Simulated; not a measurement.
**Run report: Na₁₅NiCl₁₆ (charge +1), geometry relaxation (part 1 of 3)**

The run: geometry relaxation of Na₁₅NiCl₁₆ (defect cell, 32 atoms in the cell, total charge +1). Method and program: DFT PBE, scalar-relativistic, plane waves, PAW, spin-polarised.

The structure derives from a Materials Project entry. It belongs to a series of runs on one base structure; here: Ni on a Na site (a), charge +1, atoms relaxed at the host's cell, started again with a moment of 4 μB. Figures and captions count atoms from 1; the log counts them from 0 in places.

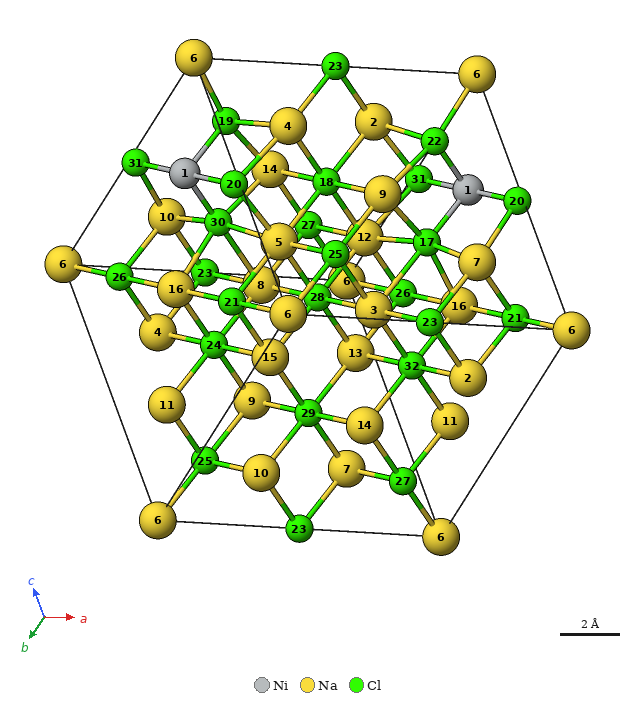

The structure as given in the input (ball-and-stick view of the cell of the calculation, seen at an oblique angle; atoms are numbered from 1 in the order of the input).

**The input**
```yaml
crystal:
  lattice:
    - [-5.6923955023, 5.6923955023, -5.6923955023]
    - [5.6923955023, -5.6923955023, -5.6923955023]
    - [-5.6923955023, -5.6923955023, 5.6923955023]
  atoms:
    - { symbol: Ni, position: [0.0, 0.25, 0.75], spin: 4.0 }
    - { symbol: Na, position: [0.7499747533, 0.25, 1.0000252467] }
    - { symbol: Na, position: [0.5, 0.25, 0.25] }
    - { symbol: Na, position: [0.2500252467, -2.52467e-05, 0.75] }
    - { symbol: Na, position: [0.2500252467, 0.25, 0.4999747533] }
    - { symbol: Na, position: [1.0, 0.9999747533, 1.0000252467] }
    - { symbol: Na, position: [0.7499747533, -2.52467e-05, 0.2499495066] }
    - { symbol: Na, position: [0.5, 0.75, 0.75] }
    - { symbol: Na, position: [0.4999495066, -2.52467e-05, 0.4999747533] }
    - { symbol: Na, position: [0.2500252467, 0.7500504934, 1.0000252467] }
    - { symbol: Na, position: [0.0, 0.75, 0.25] }
    - { symbol: Na, position: [0.7499747533, 0.5000252467, 0.75] }
    - { symbol: Na, position: [0.7499747533, 0.7499495066, 0.4999747533] }
    - { symbol: Na, position: [0.5000504934, 0.5000252467, 1.0000252467] }
    - { symbol: Na, position: [0.2500252467, 0.5000252467, 0.2500504934] }
    - { symbol: Na, position: [0.0, 0.5000252467, 0.4999747533] }
    - { symbol: Cl, position: [0.7813390969, 0.25, 0.5313390969] }
    - { symbol: Cl, position: [0.5, 0.25, 0.75] }
    - { symbol: Cl, position: [0.2186609031, 0.25, -0.0313390969] }
    - { symbol: Cl, position: [0.0, 0.0313390969, 0.5313390969] }
    - { symbol: Cl, position: [0.0, 0.25, 0.25] }
    - { symbol: Cl, position: [0.7813390969, 0.0313390969, 0.75] }
    - { symbol: Cl, position: [0.5, 0.0, 0.0] }
    - { symbol: Cl, position: [0.25, 0.75, 0.5] }
    - { symbol: Cl, position: [0.25, 0.0, 0.25] }
    - { symbol: Cl, position: [0.0, 0.75, 0.75] }
    - { symbol: Cl, position: [0.75, 0.75, 0.0] }
    - { symbol: Cl, position: [0.5, 0.5, 0.5] }
    - { symbol: Cl, position: [0.5, 0.75, 0.25] }
    - { symbol: Cl, position: [0.2186609031, 0.4686609031, 0.75] }
    - { symbol: Cl, position: [0.0, 0.4686609031, -0.0313390969] }
    - { symbol: Cl, position: [0.75, 0.5, 0.25] }
  host:
    lattice:
      - [0.0, 2.8461977512, 2.8461977512]
      - [2.8461977512, 0.0, 2.8461977512]
      - [2.8461977512, 2.8461977512, 0.0]
    atoms:
      - { symbol: Na, position: [0.0, 0.0, 0.0] }
      - { symbol: Cl, position: [0.5, 0.5, 0.5] }
total_charge: 1
basis:
  ecutwfc: 420
  xc_grid: 2
kpoints:
  mp_grid: { grid: [2, 2, 2], shift: [0.5, 0.5, 0.5] }
hamiltonian:
  xc: pbe
scf:
  occupations: { method: gaussian, width: 0.01 }
output:
  forces: true
  stress: false
  eigenvalues: true
  populations: true
  charged_corrections:
    defect_position: [0.0, 0.25, 0.75]
    epsilon: [[6.5369, 0.0, 0.0], [0.0, 6.5369, 0.0], [0.0, 0.0, 6.5369]]
  write_density: true
  write_potential: true
  elf: true
  volumetric_format: npy
magnetization:
  spin_polarized: true
relax:
  adjacent_minimum: "off"
  f_tol: 0.025
  max_steps: 45
```

Run on 4 threads of Arm Neoverse V2, 24 GiB of memory available, shared host.

Launched with:
```bash
dft run input.yaml --threads 4 --pin off --max-ram 6144MiB --backend cpu --events-out ev --progress --plain --runs-dir out
```

**Log**
```
Warning: where an SCF of this run starts from atoms to list the orders of its open shells, Ni (site 0, from 0) starts with 2.00 μB on its 3d shell, in the place of the 4.00 μB that the deck gives it: its open shells can hold no more by Hund's first rule. To start from spheres of the given moment, type scf.initial_density.shell_occupations: []
Engine: dft, aarch64-unknown-linux-gnu
Pseudopotentials: kind: paw
Pseudopotential: Ni, paw, valence charge 18, recommended cutoff 420 eV (normal), Ni.paw
Pseudopotential: Na, paw, valence charge 9, recommended cutoff 420 eV (normal), Na.paw
Pseudopotential: Cl, paw, valence charge 7, recommended cutoff 420 eV (normal), Cl.paw
Functional definition: PBE
  parameter kappa = 0.804
  parameter beta = 0.06672455060314922
  exchange = pbe_x(kappa = kappa, mu = beta*pi^2/3)
  correlation = pbe_c(beta = beta)
Crystal: 32 atoms, lattice volume = 737.811 Å³
Basis set: ecut = 420 eV, 14363 PW (Γ), exchange–correlation on 144×144×144 points (8 copies of the dense FFT grid, shifted against one another)
Bands: 166, of which v1, the nominal top of the filled ones, is band 132 counted from 1 (131 counted from 0)
Symmetry: 48 space group operations
Space group: Im-3m (ITA 229), of the structure as read, at distance tolerance 9.0e-5 Å
Magnetic group: BNS 229.140 (UNI 1642), of the structure as read, at distance tolerance 9.0e-5 Å
k-points: 2 of 8
Non-local potential: Ni, projectors of the file, l = 0: 3, l = 1: 2, l = 2: 3, l = 3: 1
Non-local potential: Na, projectors of the file, l = 0: 3, l = 1: 2, l = 2: 1
Non-local potential: Cl, projectors of the file, l = 0: 2, l = 1: 2, l = 2: 2
PAW form: soft (Blöchl's): semilocal exchange-correlation on the pseudo side does not see the compensation charge
PAW one-centre angular grid: Ni, 590 points (default); XC on 64 Gauss nodes
PAW one-centre angular grid: Na, 110 points (default); XC on 64 Gauss nodes
PAW one-centre angular grid: Cl, 110 points (default); XC on 64 Gauss nodes
Initial density: superposition of atomic densities (chi_scale 0.1, normalization cell, long waves kept (reshape's long-wave potential 0.24 eV rms))
Starting moments: Σ|m| = 4 μB on 1 of 32 sites
Initial wavefunctions: pseudopotential atomic-orbital guess
Functional: x = pbe(κ = 0.804, μ = 0.2195149727645171), c = pbe(β = 0.06672455060314922)
SCF iter   1: F=—  HF=-45484.232930 eV  |F-HF|=—  |Δ(HF+E_count)|=         —  Δρ=5.10e-2 (↑3.93e-2 ↓5.10e-2)  dr2=4.70e1  dr2_m=8.42e-1  M=2.000 μB ∫|m|=2.019 μB  β_m=0.30  ethr=3.10e-3  ⟨swp⟩=6.2  Hψ=2435  notcnv=0  defer=30
Mixer restart at iter 1: flushing history
preconditioner: auto → Resta (q_TF=auto, 2.299 Å⁻¹)  ε∞=3.2  [insulator: Δε(μ)=1.088 eV  Ē_g=10.756 eV  σ=0.010 eV  W_gap=1.00  n_scr=140 (ndim 8)  ℏωp=15.9 eV  f_vac=0.000  D(μ)=0.00/eV (n_scr^D=0)  ε∞_Penn≈3.2]
spin=Collinear: Resta preconditioning applied to the charge; magnetization (m = ρ↑ − ρ↓) channel mixes plain (no charge-response kernel on spin).
SCF iter   2: F=—  HF=-45473.095861 eV  |F-HF|=—  |Δ(HF+E_count)|=    1.11e1  Δρ=2.43e-2 (↑2.17e-2 ↓2.43e-2)  dr2=1.52e1  dr2_m=2.07e-1  M=2.000 μB ∫|m|=2.077 μB  β_m=0.42  ethr=3.10e-3  ⟨swp⟩=2.8  Hψ=1331  notcnv=0  defer=113
SCF iter   3: F=—  HF=-45467.253347 eV  |F-HF|=—  |Δ(HF+E_count)|=    5.84e0  Δρ=1.44e-2 (↑9.71e-3 ↓1.44e-2)  dr2=4.07e0  dr2_m=8.67e-2  M=2.000 μB ∫|m|=2.071 μB  β_m=0.43  ethr=3.10e-3  ⟨swp⟩=2.5  Hψ=1318  notcnv=0  defer=112
SCF iter   4: F=—  HF=-45466.145289 eV  |F-HF|=—  |Δ(HF+E_count)|=    1.11e0  Δρ=4.05e-3 (↑4.03e-3 ↓4.05e-3)  dr2=5.85e-1  dr2_m=3.81e-3  M=2.000 μB ∫|m|=2.105 μB  β_m=0.66  ethr=1.54e-3  ⟨swp⟩=2.5  Hψ=1317  notcnv=0  defer=112
SCF iter   5: F=—  HF=-45465.963774 eV  |F-HF|=—  |Δ(HF+E_count)|=   1.82e-1  Δρ=9.71e-4 (↑8.55e-4 ↓9.71e-4)  dr2=3.25e-2  dr2_m=3.55e-4  M=2.000 μB ∫|m|=2.117 μB  β_m=0.75  ethr=2.22e-4  ⟨swp⟩=3.2  Hψ=1076  notcnv=0  defer=112
SCF iter   6: F=—  HF=-45465.973021 eV  |F-HF|=—  |Δ(HF+E_count)|=         —  Δρ=3.92e-4 (↑3.73e-4 ↓3.92e-4)  dr2=3.39e-3  dr2_m=1.85e-5  M=2.000 μB ∫|m|=2.122 μB  β_m=0.75  ethr=1.23e-5  ⟨swp⟩=2.5  Hψ=1216  notcnv=0  defer=112
Mixer restart at iter 6: flushing history
SCF iter   7: F=—  HF=-45465.975650 eV  |F-HF|=—  |Δ(HF+E_count)|=   2.63e-3  Δρ=2.69e-4 (↑1.97e-4 ↓2.69e-4)  dr2=1.53e-3  dr2_m=1.97e-5  M=2.000 μB ∫|m|=2.122 μB  β_m=0.82  ethr=1.29e-6  ⟨swp⟩=2.0  Hψ=1216  notcnv=0  defer=112
SCF iter   8: F=—  HF=-45465.976929 eV  |F-HF|=—  |Δ(HF+E_count)|=   1.28e-3  Δρ=5.10e-4 (↑2.94e-4 ↓5.10e-4)  dr2=3.14e-3  dr2_m=9.57e-5  M=2.000 μB ∫|m|=2.123 μB  β_m=0.82  ethr=5.81e-7  ⟨swp⟩=2.8  Hψ=1227  notcnv=0  defer=112
SCF iter   9: F=—  HF=-45465.976530 eV  |F-HF|=—  |Δ(HF+E_count)|=   3.98e-4  Δρ=7.65e-5 (↑5.63e-5 ↓7.65e-5)  dr2=9.90e-5  dr2_m=1.31e-6  M=2.000 μB ∫|m|=2.122 μB  β_m=0.75  ethr=5.81e-7  ⟨swp⟩=2.0  Hψ=1291  notcnv=0  defer=112
SCF iter  10: F=—  HF=-45465.976568 eV  |F-HF|=—  |Δ(HF+E_count)|=   3.76e-5  Δρ=2.66e-5 (↑7.88e-6 ↓2.66e-5)  dr2=7.40e-6  dr2_m=9.56e-7  M=2.000 μB ∫|m|=2.123 μB  β_m=0.87  ethr=3.75e-8  ⟨swp⟩=2.0  Hψ=1221  notcnv=0  defer=112
SCF iter  11: F=-45465.976571 eV  HF=-45465.976571 eV  |F-HF|=8.72e-7  |Δ(HF+E_count)|=   3.60e-6  Δρ=7.26e-6 (↑5.67e-6 ↓7.26e-6)  dr2=9.63e-7  dr2_m=7.92e-9  M=2.000 μB ∫|m|=2.123 μB  ethr=2.80e-9  ⟨swp⟩=17.5  Hψ=6173  notcnv=0
SCF 1 converged in 11 iterations: F = -45465.976571 eV  dr2 = 9.63e-7
  greatest PAW one-centre occupation: 1.002 electrons in one spin orbital (limit 2), on the Ni atom at site 0 (counted from 0), in its partial waves of l = 1
relax step   1: F+E_penalty+E_count = -45465.97657062 eV  Δ(F+E_penalty+E_count) = +0.000e0 eV  max|allowed force component| = 1.644e-2 eV/Å  Δτ_max = 0.0000 Å  (11 SCF iters, dr2 threshold 1.56e-5 eV, accepted)
Initial density: handed on by an earlier stage of this run
Starting moments: Σ|m| = 4 μB on 1 of 32 sites; this step starts from the density that it was given
Initial wavefunctions: those handed on with the density
iter 1 solved again at ethr=3.10e-10 eV; its pass at ethr=3.10e-3 eV (dr2=8.19e-7 eV) is discarded
SCF iter   1: F=—  HF=-45465.976572 eV  |F-HF|=—  |Δ(HF+E_count)|=         —  Δρ=6.31e-6 (↑5.65e-6 ↓6.31e-6)  dr2=8.22e-7  dr2_m=3.04e-9  M=2.000 μB ∫|m|=2.123 μB  β_m=0.65  ethr=3.10e-10  ⟨swp⟩=1.0  Hψ=1560  notcnv=0
preconditioner: auto → Resta (q_TF=auto, 2.299 Å⁻¹)  ε∞=2.8  [insulator: Δε(μ)=1.669 eV  Ē_g=11.763 eV  σ=0.010 eV  W_gap=1.00  n_scr=140 (ndim 8)  ℏωp=15.9 eV  f_vac=0.065  D(μ)=0.00/eV (n_scr^D=0)  ε∞_Penn≈2.8]
spin=Collinear: Resta preconditioning applied to the charge; magnetization (m = ρ↑ − ρ↓) channel mixes plain (no charge-response kernel on spin).
SCF iter   2: F=—  HF=-45465.976572 eV  |F-HF|=—  |Δ(HF+E_count)|=   9.10e-8  Δρ=8.47e-6 (↑6.81e-6 ↓8.47e-6)  dr2=1.01e-6  dr2_m=7.14e-9  M=2.000 μB ∫|m|=2.123 μB  β_m=0.30  ethr=3.10e-10  ⟨swp⟩=2.5  Hψ=1198  notcnv=0
SCF iter   3: F=—  HF=-45465.976571 eV  |F-HF|=—  |Δ(HF+E_count)|=   2.82e-7  Δρ=1.38e-6 (↑1.11e-6 ↓1.38e-6)  dr2=7.91e-8  dr2_m=1.03e-9  M=2.000 μB ∫|m|=2.123 μB  β_m=0.65  ethr=3.10e-10  ⟨swp⟩=2.0  Hψ=1192  notcnv=0
SCF iter   4: F=-45465.976571 eV  HF=-45465.976571 eV  |F-HF|=3.52e-8  |Δ(HF+E_count)|=   1.20e-7  Δρ=2.35e-6 (↑2.41e-7 ↓2.35e-6)  dr2=4.54e-8  dr2_m=8.99e-9  M=2.000 μB ∫|m|=2.123 μB  ethr=3.00e-11  ⟨swp⟩=6.0  Hψ=4057  notcnv=0
SCF 2 converged in 4 iterations: F = -45465.976571 eV  dr2 = 4.54e-8
relax step   2: F+E_penalty+E_count = -45465.97657145 eV  Δ(F+E_penalty+E_count) = -8.382e-7 eV  max|allowed force component| = 1.645e-2 eV/Å  Δτ_max = 0.0000 Å  (4 SCF iters, accepted)
```

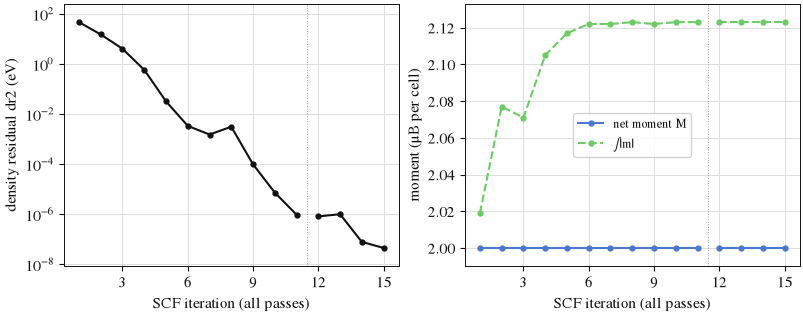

Convergence of the self-consistent field: density residual dr2 and magnetic moment against the SCF iteration. The dotted lines part the SCF passes of the relaxation: geometry steps, rejected trials and re-solves on a re-selected basis. The passes take 11 and 4 iterations. The net moment stays at 2.0 μB per cell.

```
SCF converged after 4 iterations
Magnetization: 2.0000 μB (133.0000 up, 131.0000 down)
Absolute magnetization: 2.1206 μB (∫|ρ↑−ρ↓|, with the PAW one-centre terms)
Spin contamination: 0.0028 ħ² per cell (⟨S²⟩ above its minimum at these occupations)
Per-site moments (μB) at R_I (Å): [(1.535442989399061, 1.0268810816016185), (-0.00011275225494901843, 1.1739380141204296), (0.0016499224525568584, 1.174056572349375), (-0.00011275225494886083, 1.1739380141204296), (-0.00011275225494890335, 1.1739380141204296), (-0.00011275225494885366, 1.1739380141204294), (-0.00011275225494878582, 1.1739380141204294), (0.00164992245255669, 1.1740565723493748), (-0.00011275225494884348, 1.1739380141204294), (-0.00011275225494913359, 1.1739380141204294), (0.0016499224525567298, 1.1740565723493748), (-0.00011275225494898478, 1.173938014120428), (-0.00011275225494918601, 1.1739380141204294), (-0.00011275225494868598, 1.1739380141204294), (-0.00011275225494866805, 1.173938014120429), (-0.00011275225494879219, 1.1739380141204294), (0.05834065110837935, 1.0268810816016185), (8.152688766031495e-5, 1.1740565843227952), (0.05834065110837941, 1.0268810816016196), (0.058340651108379354, 1.0268810816016192), (8.152688766075135e-5, 1.1740565843227955), (0.05834065110837949, 1.026881081601619), (0.001577296682654941, 1.1739380141204294), (0.0015772966826548803, 1.173938014120429), (0.0015772966826550655, 1.1739380141204294), (8.152688766073617e-5, 1.1740565843227952), (0.0015772966826548415, 1.1739380141204294), (0.0015772966826550973, 1.173938014120428), (8.152688766076086e-5, 1.1740565843227952), (0.058340651108379334, 1.0268810816016192), (0.05834065110837949, 1.0268810816016196), (0.0015772966826550323, 1.1739380141204294)]
Free energy (F): -45465.976571 eV
Harris-Foulkes:  -45465.976571 eV  (|F-HF|=3.52e-8)
Internal energy: -45465.976571 eV  (E = F + TS)
E sigma→0 (E₀):  -45465.976571 eV
Fermi energy:    2.627772 eV
--- Per-component energies (eV) ---
  E_band       = -4124.773990
  E_kinetic    = 4666.197071
  E_local      = -29556.931461  (includes V_loc(G=0)·N_el)
  E_nonlocal   = 2822.852847
  E_hartree    = 10918.666325
  E_xc         = -2383.657912
  E_vxc        = -2812.794544  (∫ρ·V_xc dr)
  E_paw        = -16131.264133  (= ΣΔE_a)
  E_vpaw       = -1081.410807  (= ΣTr[D̂ρ^β])
  E_aug_tail   = 0.001494  (compensation charges beyond the density's cutoff)
  E_ewald      = -15801.840803
  E_smearing   = -0.000000  (= −TS)
  E_closure    = -0.000000  (closes the sum)
  E_deformation_potential = 9.882450  (in the stress; not in F)
  Σ components = -45465.976571   (vs F -45465.976571, Δ=0.00e0)
```

Time and hardware: the PBE relaxation behind this (32 atoms in its input) took 40 s (wall time) on 4 threads of Arm Neoverse V2. The machine was shared with other jobs. The program was a development build.
